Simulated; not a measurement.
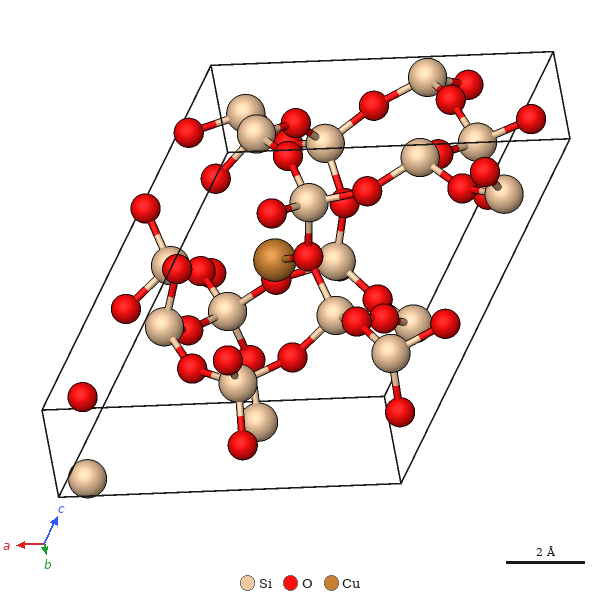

Crystal structure, ball-and-stick style, seen from a general direction. The supercell is drawn as a box. The host is SiO₂, in a cell of 48 sites, and the cell carries a charge of +1.

Question: How does this supercell depart from the perfect host?

Answer: An interstitial copper atom. It is bonded to two O in a bent arrangement at about 2.0 Å.

Level of theory and settings: DFT PBE, scalar-relativistic, plane waves, PAW, plane waves up to 420 eV, a 2×2×2 k-point grid, Gaussian smearing of 0.01 eV, collinear spins.

Question: Does a spin moment come with the defect?

Answer: No net moment in this solution.

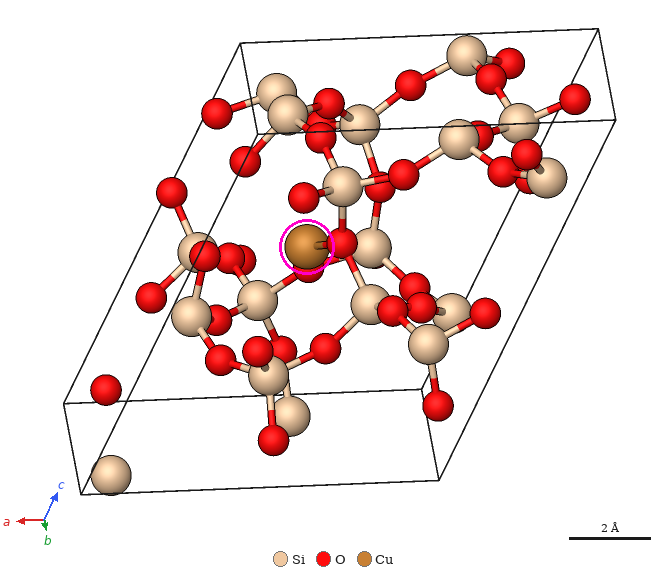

The same cell with a ring at the defect's site.

The atoms were relaxed in the host's cell with the program, DFT PBE, scalar-relativistic, plane waves, PAW.

Timing: the PBE relaxation behind this (49 atoms in its input) took 13 min of wall time on 4 threads of Arm Neoverse V1, with a peak memory of 3 GiB. The machine was shared, so the time is rough. The program was a development build.
